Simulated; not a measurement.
## Single-point calculation, with input and output: ZnO

- system: ZnO (P4₂/mnm, 8 atoms in the cell)
- method: DFT PBE, scalar-relativistic, plane waves, PAW, no spin polarisation

The structure derives from a Materials Project entry. It belongs to a series of runs on one base structure; here: band edges sought over the zone. Figures and captions count atoms from 1; the log counts them from 0 in places.

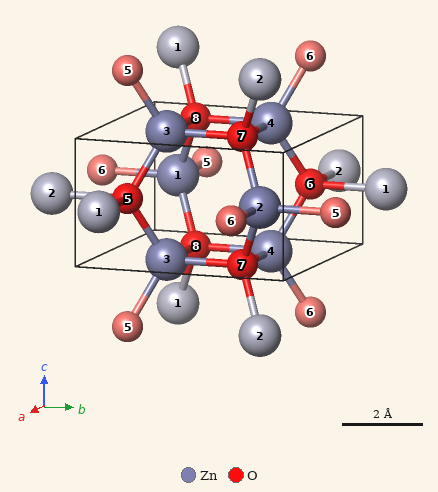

Figure 1. The structure (ball-and-stick view of the cell of the calculation, seen slightly off an axis; neighbours outside the cell are drawn fainter; atoms are numbered from 1 in the order of the input). An atom can appear more than once, as a periodic image. Near neighbours in the periodic cell (some may lie outside the picture): Zn has 4 O at 1.97 to 2.04 Å; O has 4 Zn at 1.97 to 2.04 Å.

## Results in brief

- outcome: converged
- space group (tolerance 0.01 Å): P4₂/mnm (136)
- electrons treated: 72
- free energy: −15547.2052 eV
- Fermi energy: 6.615 eV
- gap on the k-point mesh: 0.76 eV
- gap on the band path: 0.76 eV
- pressure: 0.01 GPa
- largest force (length of the vector): under 0.001 eV/Å
- hardware: 4 threads of Arm Neoverse V1, 24 GiB of memory available, shared host
- wall time: 7.9 s (CPU time 30 s)
- peak memory: 0.51 GiB

## Input file
```yaml
crystal:
  lattice:
    - [5.6084659037, 0.0, 0.0]
    - [0.0, 5.6084659037, 0.0]
    - [0.0, 0.0, 3.279120189]
  atoms:
    - { symbol: Zn, position: [0.1816771474, 0.1816771474, 0.5] }
    - { symbol: Zn, position: [0.8183228526, 0.8183228526, 0.5] }
    - { symbol: Zn, position: [0.6816771474, 0.3183228526, 0.0] }
    - { symbol: Zn, position: [0.3183228526, 0.6816771474, 0.0] }
    - { symbol: O, position: [0.8184281448, 0.1815718552, 0.5] }
    - { symbol: O, position: [0.1815718552, 0.8184281448, 0.5] }
    - { symbol: O, position: [0.6815718552, 0.6815718552, 0.0] }
    - { symbol: O, position: [0.3184281448, 0.3184281448, 0.0] }
basis:
  ecutwfc: 420
  xc_grid: 2
kpoints:
  mp_grid: { grid: [6, 6, 8] }
  band_path: { path: [VBM, CBM], npoints: 2 }
hamiltonian:
  xc: pbe
scf:
  occupations: { method: gaussian, width: 0.01 }
output:
  forces: true
  stress: true
  eigenvalues: true
```

Command:
```bash
dft run input.yaml --threads 4 --pin off --max-ram 10240MiB --backend cpu --events-out ev --progress --plain --runs-dir out
```

## The program's output
```
Engine: dft, aarch64-unknown-linux-gnu
Pseudopotentials: kind: paw
Pseudopotential: Zn, paw, valence charge 12, recommended cutoff 420 eV (normal), Zn.paw
Pseudopotential: O, paw, valence charge 6, recommended cutoff 420 eV (normal), O.paw
Functional definition: PBE
  parameter kappa = 0.804
  parameter beta = 0.06672455060314922
  exchange = pbe_x(kappa = kappa, mu = beta*pi^2/3)
  correlation = pbe_c(beta = beta)
Crystal: 8 atoms, lattice volume = 103.144 Å³
Basis set: ecut = 420 eV, 2031 PW (Γ), exchange–correlation on 80×80×48 points (8 copies of the dense FFT grid, shifted against one another)
Bands: 44, of which v1, the nominal top of the filled ones, is band 36 counted from 1 (35 counted from 0)
Symmetry: 16 space group operations
Space group: P42/mnm (ITA 136), of the structure as read, at distance tolerance 4.7e-5 Å
k-points: 50 of 288
Non-local potential: Zn, projectors of the file, l = 0: 2, l = 1: 2, l = 2: 3, l = 3: 1
Non-local potential: O, projectors of the file, l = 0: 2, l = 1: 2, l = 2: 1
PAW form: soft (Blöchl's): semilocal exchange-correlation on the pseudo side does not see the compensation charge
PAW one-centre angular grid: Zn, 590 points (default); XC on 64 Gauss nodes
PAW one-centre angular grid: O, 110 points (default); XC on 64 Gauss nodes
Initial density: superposition of atomic densities (neutral atoms: chi_scale 0, normalization atom), corrected by the library's trained network
Initial wavefunctions: pseudopotential atomic-orbital guess
Functional: x = pbe(κ = 0.804, μ = 0.2195149727645171), c = pbe(β = 0.06672455060314922)
SCF iter   1: F=—  HF=-15547.202471 eV  |F-HF|=—  |Δ(HF+E_count)|=         —  Δρ=1.40e-3  dr2=1.12e-3  ethr=1.77e-3  ⟨swp⟩=6.2  Hψ=8329  notcnv=0
preconditioner: auto → Resta (q_TF=auto, 2.570 Å⁻¹)  ε∞=7.3  [insulator: Δε(μ)=0.763 eV  Ē_g=12.354 eV  σ=0.010 eV  W_gap=1.00  n_scr=38 (ndim 8)  ℏωp=31.0 eV  f_vac=0.077  D(μ)=0.00/eV (n_scr^D=0)  ε∞_Penn≈7.3]
SCF iter   2: F=—  HF=-15547.205049 eV  |F-HF|=—  |Δ(HF+E_count)|=   2.58e-3  Δρ=5.70e-4  dr2=1.38e-4  ethr=1.55e-6  ⟨swp⟩=2.5  Hψ=4704  notcnv=0  defer=133
SCF iter   3: F=—  HF=-15547.205128 eV  |F-HF|=—  |Δ(HF+E_count)|=   7.94e-5  Δρ=3.92e-4  dr2=1.14e-4  ethr=1.92e-7  ⟨swp⟩=2.0  Hψ=3792  notcnv=0  defer=133
SCF iter   4: F=—  HF=-15547.205182 eV  |F-HF|=—  |Δ(HF+E_count)|=   5.39e-5  Δρ=1.70e-4  dr2=2.35e-5  ethr=1.58e-7  ⟨swp⟩=2.1  Hψ=3603  notcnv=0  defer=133
SCF iter   5: F=—  HF=-15547.205148 eV  |F-HF|=—  |Δ(HF+E_count)|=   3.37e-5  Δρ=5.23e-5  dr2=2.58e-6  ethr=3.26e-8  ⟨swp⟩=2.0  Hψ=3658  notcnv=0  defer=133
SCF iter   6: F=—  HF=-15547.205150 eV  |F-HF|=—  |Δ(HF+E_count)|=   1.51e-6  Δρ=2.68e-5  dr2=5.66e-7  ethr=3.59e-9  ⟨swp⟩=2.0  Hψ=3864  notcnv=0  defer=133
SCF iter   7: F=-15547.205150 eV  HF=-15547.205150 eV  |F-HF|=1.40e-8  |Δ(HF+E_count)|=   2.17e-7  Δρ=7.75e-6  dr2=6.04e-8  ethr=1.39e-10  ⟨swp⟩=6.6  Hψ=10065  notcnv=0
SCF 1 converged in 7 iterations: F = -15547.205150 eV  dr2 = 6.04e-8
  greatest PAW one-centre occupation: 0.987 electrons in one spin orbital (limit 2), on the Zn atom at site 1 (counted from 0), in its partial waves of l = 2
```

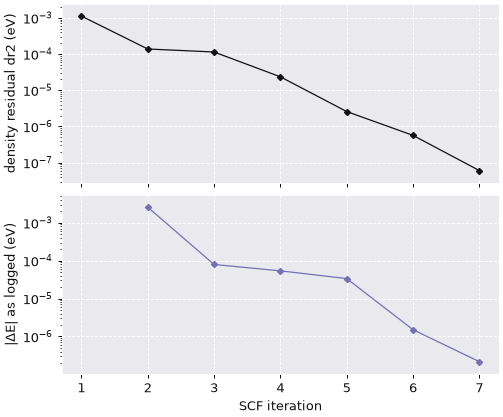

Figure 2. Convergence of the self-consistent field: density residual dr2 and size of the energy change against the SCF iteration. The residual falls at every step.

```
NSCF: frozen V_eff on 40 k-points
NSCF: frozen V_eff on 40 k-points
NSCF: frozen V_eff on 22 k-points
NSCF: frozen V_eff on 5 k-points
NSCF: frozen V_eff on 5 k-points
NSCF: frozen V_eff on 5 k-points
NSCF: frozen V_eff on 5 k-points
NSCF: frozen V_eff on 8 k-points
NSCF: frozen V_eff on 12 k-points
NSCF: frozen V_eff on 3 k-points
SCF converged after 7 iterations
Free energy (F): -15547.205150 eV
Harris-Foulkes:  -15547.205150 eV  (|F-HF|=1.40e-8)
Internal energy: -15547.205150 eV  (E = F + TS)
E sigma→0 (E₀):  -15547.205150 eV
Fermi energy:    6.615419 eV
--- Per-component energies (eV) ---
  E_band       = 64.120716
  E_kinetic    = 1219.883773
  E_local      = -8445.330249  (includes V_loc(G=0)·N_el)
  E_nonlocal   = 2670.386014
  E_hartree    = 3478.216691
  E_xc         = -838.408495
  E_vxc        = -577.609751  (∫ρ·V_xc dr)
  E_paw        = -7961.221896  (= ΣΔE_a)
  E_vpaw       = -1759.648173  (= ΣTr[D̂ρ^β])
  E_aug_tail   = 0.008265  (compensation charges beyond the density's cutoff)
  E_ewald      = -5670.739254
  E_smearing   = -0.000000  (= −TS)
  E_closure    = 0.000000  (closes the sum)
  Σ components = -15547.205150   (vs F -15547.205150, Δ=0.00e0)
--- Forces (eV/Å), atoms counted from 1 ---
  atom   1  Zn    -0.00004589    -0.00004589     0.00000000
  atom   2  Zn     0.00004589     0.00004589     0.00000000
  atom   3  Zn    -0.00004589     0.00004589     0.00000000
  atom   4  Zn     0.00004589    -0.00004589     0.00000000
  atom   5  O     -0.00000694     0.00000694     0.00000000
  atom   6  O      0.00000694    -0.00000694     0.00000000
  atom   7  O      0.00000694     0.00000694     0.00000000
  atom   8  O     -0.00000694    -0.00000694     0.00000000
  max |Σ_I F_I| component: 1.26e-17 eV/Å
--- Stress (GPa, compression-positive) ---
        0.009776       0.000000       0.000000
        0.000000       0.009776       0.000000
        0.000000       0.000000      -0.000399
  P = ⅓ Tr σ = 0.0064 GPa (0.064 kbar)
--- Band table (eV; the first three rows and the last of 50) ---
  k-point 0: bands = ["-11.5864", "-10.9273", "-10.9273", "-10.8504", "0.1571", "0.3257", "0.4451", "0.6808", "0.6808", "0.8577", "0.8577", "0.9242", "1.2774", "1.4116", "1.4116", "1.5187", "1.5787", "1.6287", "1.6769", "1.8524", "1.8524", "1.9062", "2.0444", "2.0444", "2.1941", "2.6191", "2.8916", "2.8916", "4.0372", "5.0427", "5.4230", "5.4230", "5.8010", "6.0513", "6.0513", "6.2360", "6.9948", "11.3683", "11.3683", "13.1706", "13.4847", "14.6143", "14.8141", "16.3436"]
  k-point 1: bands = ["-11.5287", "-10.8979", "-10.8979", "-10.8466", "0.3039", "0.3262", "0.4510", "0.7423", "0.7423", "0.8474", "0.8474", "0.9441", "1.3138", "1.4293", "1.4293", "1.4944", "1.5482", "1.5714", "1.6539", "1.7938", "1.8471", "1.8471", "2.0496", "2.0496", "2.5583", "2.6063", "2.9204", "2.9204", "3.6271", "4.8737", "5.1024", "5.1024", "5.5506", "5.7332", "5.9567", "5.9567", "7.8297", "11.7875", "11.7875", "13.5118", "13.6805", "14.5012", "14.6855", "16.3263"]
  k-point 2: bands = ["-11.3751", "-10.8488", "-10.8260", "-10.8260", "0.2418", "0.6210", "0.6499", "0.7843", "0.7843", "0.9271", "0.9271", "0.9931", "1.2840", "1.4061", "1.5246", "1.5246", "1.5983", "1.6044", "1.6149", "1.7270", "1.8442", "1.8442", "2.0331", "2.0331", "2.5095", "2.8625", "2.9197", "2.9197", "3.1692", "4.2537", "4.5342", "4.5342", "4.8380", "5.5145", "5.6785", "5.6785", "9.0797", "12.7357", "12.7357", "13.6165", "14.1127", "14.3380", "14.4974", "16.1656"]
  k-point 49: bands = ["-10.9694", "-10.9694", "-10.7388", "-10.7388", "0.3418", "0.3418", "0.4639", "0.4639", "0.9473", "0.9473", "1.0508", "1.0508", "1.1039", "1.1039", "1.1673", "1.1673", "1.8592", "1.8592", "1.8973", "1.8973", "1.9667", "1.9667", "2.0825", "2.0825", "2.4058", "2.4058", "2.7466", "2.7466", "4.1873", "4.1873", "4.8895", "4.8895", "4.9269", "4.9269", "4.9770", "4.9770", "11.7938", "11.7938", "12.0726", "12.0726", "13.9548", "13.9548", "14.6251", "14.6251"]
```

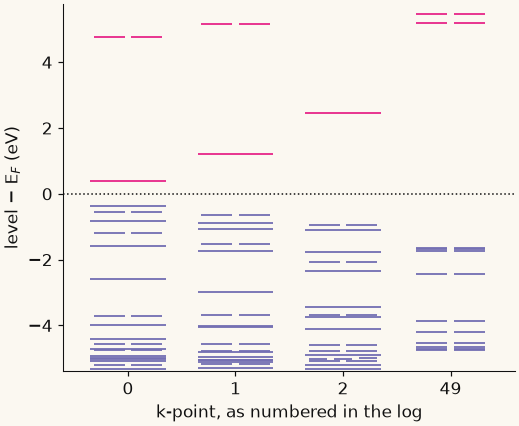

Figure 3. Kohn–Sham levels near the Fermi level (dotted) at the few k-points that the log prints; levels within 0.02 eV of each other stand side by side. Among these points the highest filled and lowest empty levels are 0.76 eV apart, which is the gap on the mesh.
